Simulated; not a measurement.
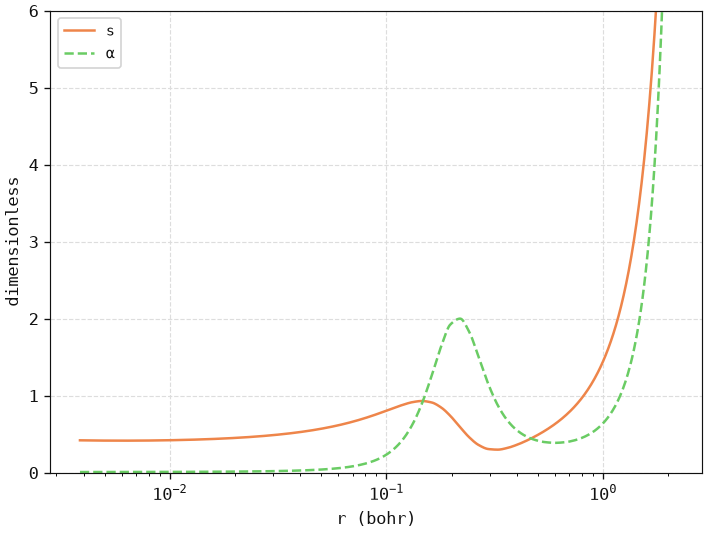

Al³⁺ (Z = 13, 10 electrons); electrons: [Ne]. All numbers are computed, not measured: scalar-relativistic Kohn-Sham, PBE, spin-unpolarised, spherical densities, finite nucleus (the in-house radial solver).

The plot shows the reduced density gradient s and the kinetic indicator α = (τ − τW)/τunif, the ingredients of GGAs and meta-GGAs.

> Describe it and give its main numbers.

s starts near 0.42 at the inner end, has a maximum between the shells at r = 0.15 bohr (0.93), and grows in the tail, to 11.2 at 2.1 bohr (off the top of the plot). α peaks at r = 0.22 bohr (2.0), where shells overlap, and is small where one s orbital dominates. In the tail α rises again, to 11.3 at the end, as it does where the highest occupied level has l > 0.

Run time: the run behind this needed 0.04 s of wall time on one thread of Arm Neoverse V2. The host was shared with other jobs, which can slow a run.
